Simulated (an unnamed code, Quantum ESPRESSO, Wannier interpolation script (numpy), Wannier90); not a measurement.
# FePt: anomalous Hall and Nernst conductivities from Wannier functions, part 3 of 3

Wanted: a Wannier model of FePt with spin–orbit coupling, checked against the run, and its Hall response.

Quantum ESPRESSO and Wannier90; PBE, plane waves, spinors with spin–orbit coupling; Wannier interpolation.

So far. Step 2 (The state with spin–orbit coupling): The run ends ferromagnetic, in the typed pattern.

## 9. Sums over the zone

Level of this step: Wannier interpolation of PBE plane-wave DFT on spinors with spin-orbit coupling, PseudoDojo norm-conserving fully relativistic potentials; rigid bands, intrinsic parts; majority spin along the axis (Wannier interpolation script (numpy)).

Now the model is summed over the zone. Several meshes show the convergence; the finer ones use the symmetry of the state to skip equivalent points.

A script takes Wannier90's subspace and gauge as they are, with no iterations of its own, and reads the exact spin matrices. Pairs of states closer than 0.02 eV are damped in the spin and orbital sums (the key broadening serves the optics alone). Meshes are rounded to multiples of the Wannier mesh, and the results are averaged over the point group, which imposes its zeros and equalities. Vectors are given as (σ_yz, σ_zx, σ_xy). The axis is that of the majority spin, which the programs print as a positive magnetization (up less down electrons); the magnetic moment of electrons points against their spin, so papers that count along it give the other sign.

berry.in

```
seed = w
model = wannier90
reduce_mesh = true
fermi_energy = 20.68950
temperature = 300
threads = 16
electrons = 18
moments = 0.000 -0.000 3.030  -0.000 -0.000 0.396
meshes = 35 35 28  75 75 60  110 110 88
outer_window = 10.87 65.37
frozen_window = 10.87 23.69
broadening = 0.1
plane = -0.5 -0.5 -0.0  1 0 0  0 1 0
plane_points = 61
node_window = 0.2
node_mesh = 14
```

On the command line:

```
$ python berry.py berry.in
```

Log:

```text
Wannier interpolation of Berry-phase quantities

 bands 74, functions 36, k-points 100 (5 5 4), neighbours 6
 states in the outer window: 66 to 72; frozen: 20 to 24
 subspace: Omega_I = 24.1570 A^2 [...]; least singular value of the projections 1.56e-01; [...]; share on the trial orbitals 0.9885
 total spread 30.6667 A^2
   n      centre (A)                     spread (A^2)
   1   -0.6103    0.1646   -0.0008     0.9096
   2   -0.6509   -0.0622   -0.0026     0.8896
   3    0.0146   -0.0095   -0.5698     0.8803
   4    0.0086   -0.0232   -0.6060     0.9142
   5    0.1439   -0.6160    0.0138     0.8798
   6    0.5633   -0.2940    0.0169     0.9067
[...]
sums are averaged over 16 operations of the point group (8 with time reversal)
 Fermi level of the model for 18 electrons at 300 K: 20.7506 eV (+61 meV from the typed one)
 model ready after 6 s

 anomalous Hall conductivity at the Fermi level (S/cm)
   mesh            T = 0: yz          zx          xy    |  T: yz          zx          xy       seconds   points summed
   35   35   28          0.0         0.0      -890.0  |         0.0         0.0      -839.5       6.3     34300
   75   75   60          0.0         0.0      -838.8  |         0.0         0.0      -840.5       5.6     28800
  110  110   88          0.0         0.0      -850.3  |         0.0         0.0      -838.1      16.8     93600
 mesh 35 35 28: spin Hall z:xy x:yz y:zx     342.5     871.3     297.7; orbital    1393.1     919.4     980.2; Nernst   0.000   0.000  -0.605
 mesh 75 75 60: spin Hall z:xy x:yz y:zx     334.8     924.8     292.4; orbital    1371.9     942.8     986.8; Nernst   0.000   0.000  -0.360
 mesh 110 110 88: spin Hall z:xy x:yz y:zx     330.3     937.2     290.7; orbital    1372.1     957.8     989.2; Nernst   0.000   0.000  -0.530
 largest part removed by the averaging on the shifted mesh 35 35 28 (noise of model and mesh): ahc 3, shc 93, ohc 54

 at the Fermi level, T = 300 K: states below 18.000, density of states 1.334 /eV a cell
 anomalous Nernst conductivity yz zx xy (A/(m K)):     0.000     0.000    -0.530
 plasma energies xx yy zz (eV):    6.411    6.411    5.545
 spin moment of the model (muB):    0.000    0.000    3.336
 orbital moment about the atoms (muB):   0.0000   0.0000   0.1469
 spin Hall conductivity ((hbar/e) S/cm); rows current, columns field
   x         0.0        0.0        0.0
             0.0        0.0      937.2
             0.0     -290.7        0.0
   y         0.0        0.0     -937.2
             0.0        0.0        0.0
           290.7        0.0        0.0
   z         0.0      330.3        0.0
          -330.3        0.0        0.0
             0.0        0.0        0.0
 orbital (atom-centred) Hall conductivity ((hbar/e) S/cm); rows current, columns field
   x         0.0        0.0        0.0
             0.0        0.0      957.8
             0.0     -989.2        0.0
   y         0.0        0.0     -957.8
             0.0        0.0        0.0
           989.2        0.0        0.0
   z         0.0     1372.1        0.0
         -1372.1        0.0        0.0
             0.0        0.0        0.0
[...]
curvature map on 61 x 61 points: largest |Omega| x y z (A^2)        0.6        0.7       20.3

 touching points of neighbouring bands within 0.2 eV: 7 found (3 s; the search isn't exhaustive)
    k (fractional)              lower band  E-EF (eV)  Chern number
  -0.2389  -0.2396  -0.1493       18       0.066 line or unresolved
  -0.2523   0.2513  -0.1295       18       0.140 line or unresolved
  -0.2436   0.2467   0.1431       18       0.097 line or unresolved
  -0.2421  -0.2407   0.1486       18       0.073 line or unresolved
   0.3699  -0.4134   0.0000       16      -0.186 line or unresolved
  -0.4289   0.3882   0.0000       16       0.186 line or unresolved
   0.0000   0.0002  -0.2021       19       0.112       +1

 done after 42 s
```

Run time: 43 s. Hardware: 16 threads of Intel Xeon 6975P-C (Granite Rapids), shared host; peak memory 0.51 GiB; 7.9 min of CPU time.

Counting electrons on the dense mesh moves the Fermi energy by +61 meV from the typed one; the mesh and smearing of the self-consistent run and the miss of the model all enter. All sums of the script use the moved value.

The model follows the run's bands within 1.5 eV of the Fermi energy to 15 meV r.m.s. and 131 meV at worst, inside the 50 and 400 meV that were set as limits.

On the meshes from coarse to fine the Hall conductivity along the spin axis at 300 K reads -839, -841 and -838 S/cm. The last step changes it by under 1 %, so at the Fermi energy the sum has settled for this model.

On the meshes from coarse to fine the spin Hall component z:xy at 300 K reads 342, 335 and 330 (hbar/e) S/cm. The last step changes it by about 1 %, so at the Fermi energy the sum has settled for this model.

T = 300 K, mesh [110, 110, 88]. The anomalous Hall conductivity, xy by shift of the Fermi energy, zero at the neutral filling:

| shift of the Fermi energy (eV) | anomalous Hall conductivity, xy (S/cm) |
| --- | --- |
| -1.50 | -1232 |
| -1.25 | -1557 |
| -1.00 | -1671 |
| -0.75 | -2140 |
| -0.50 | -1585 |
| -0.25 | -1074 |
| 0.00 | -838 |
| 0.25 | -635 |
| 0.50 | 170 |
| 0.75 | -81.5 |
| 1.00 | 205 |
| 1.25 | 1148 |
| 1.50 | 781 |

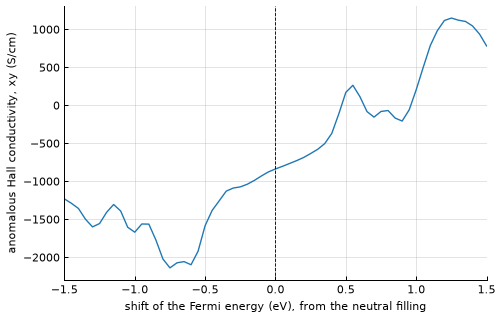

Anomalous Hall conductivity, xy, plotted against shift of the Fermi energy.

T = 300 K, mesh [110, 110, 88]. Spin Hall conductivity, z:xy against shift of the Fermi energy, zero at the neutral filling:

| shift of the Fermi energy (eV) | spin Hall conductivity, z:xy ((hbar/e) S/cm) |
| --- | --- |
| -1.4 | 858 |
| -1.2 | 731 |
| -1.0 | 532 |
| -0.8 | 486 |
| -0.6 | 899 |
| -0.4 | 663 |
| -0.2 | 409 |
| 0.0 | 330 |
| 0.2 | 310 |
| 0.4 | 350 |
| 0.6 | 413 |
| 0.8 | 470 |
| 1.0 | 631 |
| 1.2 | 648 |
| 1.4 | 688 |

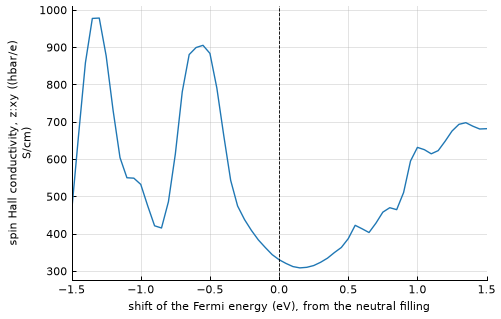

Spin Hall conductivity, z:xy, plotted against shift of the Fermi energy.

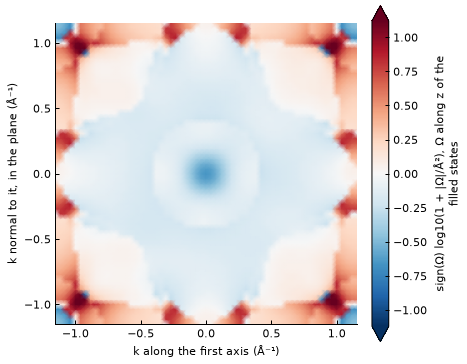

Sign(Ω) log10(1 + |Ω|/Å²), Ω along z of the filled states over k along [1.0, 0.0, 0.0] and k along [0.0, 1.0, 0.0].

Touching points found near the Fermi energy:

| k1 | k2 | k3 | lower band of the model | E - EF (eV) | Chern number (0: line or unresolved) |
| --- | --- | --- | --- | --- | --- |
| -0.2389 | -0.2396 | -0.1493 | 18 | 0.066 | 0 |
| -0.2523 | 0.2513 | -0.1295 | 18 | 0.14 | 0 |
| -0.2436 | 0.2467 | 0.1431 | 18 | 0.097 | 0 |
| -0.2421 | -0.2407 | 0.1486 | 18 | 0.073 | 0 |
| 0.3699 | -0.4134 | 0 | 16 | -0.186 | 0 |
| -0.4289 | 0.3882 | 0 | 16 | 0.186 | 0 |
| 0 | 2.00e-4 | -0.2021 | 19 | 0.112 | 1 |

Lorentzian half width 0.1 eV; sound only where both levels lie in the frozen window. Table of interband conductivity by photon energy:

| photon energy (eV) | Re xx = Re yy (S/cm) | Re zz (S/cm) | Re xy (S/cm) | Im xy (S/cm) |
| --- | --- | --- | --- | --- |
| 0.00 | 1402 | 2133 | -718 | 0 |
| 1.00 | 4568 | 3628 | -409 | -252 |
| 2.00 | 8110 | 6676 | -441 | -489 |
| 3.00 | 6122 | 6583 | 415 | -299 |
| 4.00 | 4822 | 5436 | -215 | -122 |
| 5.00 | 4493 | 4593 | 26 | -252 |
| 6.00 | 3994 | 4025 | 134 | -257 |

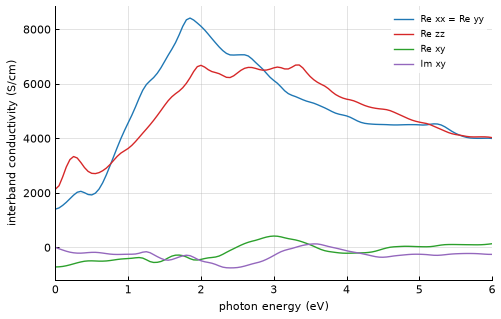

Interband conductivity, plotted against photon energy.

## 10. Spin Hall conductivity by postw90

postw90 gives one component by its own formula, as a check of size and sign.

w.win

```
(the same file with)
berry = true
berry_task = shc
shc_method = qiao
berry_kmesh = 45 45 36
shc_alpha = 1
shc_beta = 2
shc_gamma = 3
kubo_adpt_smr = false
kubo_smr_fixed_en_width = 0.1
fermi_energy_min = 19.6895
fermi_energy_max = 21.6895
fermi_energy_step = 0.1
```

On the command line:

```
$ OMP_NUM_THREADS=1 mpirun -n 16 postw90.x w > shc.out
```

Log:

```text
[excerpt: banners, tables of k-points and intermediate centres left out]
                                    SYSTEM
                                    ------
                              Lattice Vectors (Ang)
                    a_1     2.723500   0.000000   0.000000
                    a_2     0.000000   2.723500   0.000000
                    a_3     0.000000   0.000000   3.720000
                   Unit Cell Volume:      27.59292  (Ang^3)
                        Reciprocal-Space Vectors (Ang^-1)
                    b_1     2.307026   0.000000   0.000000
                    b_2     0.000000   2.307026   0.000000
                    b_3     0.000000   0.000000   1.689028
 *----------------------------------------------------------------------------*
 |   Site       Fractional Coordinate          Cartesian Coordinate (Ang)     |
 +----------------------------------------------------------------------------+
 | fe   1   0.00000   0.00000   0.00000   |    0.00000   0.00000   0.00000    |
 | pt   1   0.50000   0.50000   0.50000   |    1.36175   1.36175   1.86000    |
 *----------------------------------------------------------------------------*
 *-------------------------------- POSTW90 -----------------------------------*
 |  Number of Wannier Functions               :                36             |
 |  Number of electrons per state             :                 1             |
 |  Scissor shift applied to conduction bands :             0.000             |
 |  Number of valence bands                   :       not defined             |
 |  Fermi energy     :      21 steps from   19.689 to   21.689 eV             |
 |  Output verbosity (1=low, 5=high)          :                 1             |
 |  Timing Level (1=low, 5=high)              :                 1             |
[... cut ...]
 +----------------------------------------------------------------------------+
 | Completeness relation is fully satisfied [Eq. (B1), PRB 56, 12847 (1997)]  |
 +----------------------------------------------------------------------------+
 |                  b_k Vectors (Ang^-1) and Weights (Ang^2)                  |
 |                  ----------------------------------------                  |
 |            No.         b_k(x)      b_k(y)      b_k(z)        w_b           |
 |            ---        --------------------------------     --------        |
 +----------------------------------------------------------------------------+
 |                           b_k Directions (Ang^-1)                          |
 |                           -----------------------                          |
 |            No.           x           y           z                         |
 |            ---        --------------------------------                     |
 +----------------------------------------------------------------------------+
 Reading restart information from file w.chk :
 written on   at 21:09:44 ... done
 Reading overlaps from w.mmn in get_AA_R
 Reading spin matrices from w.spn in get_SS_R : Created
 Reading spin matrices from w.spn in get_SHC_R : Created
 Reading overlaps from w.mmn in get_SHC_R
 Properties calculated in module  b e r r y
   * Spin Hall Conductivity
     Qiao's SHC (Phys.Rev.B 98.214402)
     Fermi energy scan
 Calculation started
   k-points       wall      diff
 Interpolation grid: 45 45 36
 Using fixed smearing
       fixed smearing width    0.100 eV
 Output data files related to Spin Hall conductivity:
   * w-shc-fermiscan.dat
 All done: postw90 exiting
```

T = 0 K, mesh [45, 45, 36]. Spin Hall conductivity, z:xy against shift of the Fermi energy, zero at the Fermi energy typed for the model:

| shift of the Fermi energy (eV) | spin Hall conductivity, z:xy ((hbar/e) S/cm) |
| --- | --- |
| -1.000 | 430 |
| -0.900 | 400 |
| -0.800 | 411 |
| -0.700 | 532 |
| -0.600 | 761 |
| -0.500 | 827 |
| -0.400 | 728 |
| -0.300 | 492 |
| -0.200 | 398 |
| -0.100 | 358 |
| 0.000 | 295 |
| 0.100 | 292 |
| 0.200 | 265 |
| 0.300 | 268 |
| 0.400 | 287 |
| 0.500 | 312 |
| 0.600 | 352 |
| 0.700 | 322 |
| 0.800 | 339 |
| 0.900 | 348 |
| 1.000 | 446 |

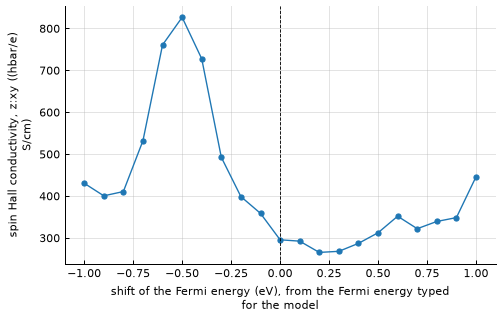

Spin Hall conductivity, z:xy against shift of the Fermi energy.

The scan is centred on the Fermi energy typed for the model. At zero temperature and on this coarse mesh it is a rough check: at zero shift it gives 295, and the dense sum at 300 K gave 330 for this component, at a Fermi energy moved by +61 meV. The two also damp close pairs of states differently (0.1 and 0.02 eV), which matters where spin–orbit splittings are that small.

## 11. By hand

The volume an atom is 13.80 Å³, and its cube root, d = 2.40 Å, serves as a length scale. One conductance quantum over that length gives (e²/h)/d = 3.874×10⁻⁵ S / 2.40×10⁻⁸ cm = 1614 S/cm. The computed -838 S/cm is -0.52 of that. For a sample with a resistivity of 50 μΩ cm (σ = 2×10⁴ S/cm, a value assumed for the example) the Hall angle would be -838/20000 = -4.2 %.

## 12. Results

```json
{"state": "ferromagnetic", "anomalous Hall conductivity at 300 K (yz, zx, xy)": "0, 0, -838 S/cm", "anomalous Nernst conductivity at 300 K": "0, 0, -0.53 A/(m K), in doubt", "spin Hall conductivity z:xy (spin:current,field) at 300 K": "330 (hbar/e) S/cm", "Wannier functions": "36, miss along the path 15 meV r.m.s. near the Fermi energy"}
```

**Reading.** At 300 K the intrinsic Hall conductivity along the spin axis is -838 S/cm. The spin Hall conductivity z:xy is 330 (hbar/e) S/cm. Within ±1.0 eV this spin Hall component is largest in size, about 905, with the Fermi energy shifted by -0.55 eV; away from zero shift the mesh wasn't checked. In doubt: the Nernst value (not converged in the mesh). A shift of the Fermi energy by ±0.1 eV moves the largest component between -931 and -766 S/cm. The curvature on the map reaches about 20 Å². The search found 1 touching points with a Chern number within 0.2 eV of the Fermi energy; their charges sum to +1, so the list is not whole. In the results only the spin Hall component with the spin along the moments is given; where spin–orbit splittings are small, it also hangs on the damping of close pairs (0.02 eV here). Only the intrinsic part is computed; wherever there are carriers, scattering adds side-jump and skew parts of either sign. The typed magnetic state was kept.

Computed beside measured (sizes):

| run | computed (S/cm) | measured | ratio |
| --- | --- | --- | --- |
| PBE | 838 | 1267 | 0.66 |

**Verdict.** The last run gives 0.66 of the measured value, the right size but not more. The cited paper computes 818 S/cm itself, close to the value here, so the miss is not peculiar to this run. The measured part still holds the side jump, and samples differ; the intrinsic part is sensitive to where the functional puts states near the Fermi energy.

[Logs and program files are shortened in this print: banners, set-up blocks, solver, clock and traceback lines can be left out without a mark of their own.]

[Logs are printed without paths, hosts, clocks, repeated set-up lines and the standing remarks that a program may print on its own settings, such as how far it seeks lower states.]

[Hosts, paths, dates, database ids (printed as entryN), source tags and the programs' standing remarks are cut or masked in the printed files.]

[Where a cell is said to come from a database of computed structures, the database is the Materials Project.]

[Lattice constants of own cells that a recipe calls measured were typed without a cited source.]

[This study's Quantum ESPRESSO runs used version 7.5.]
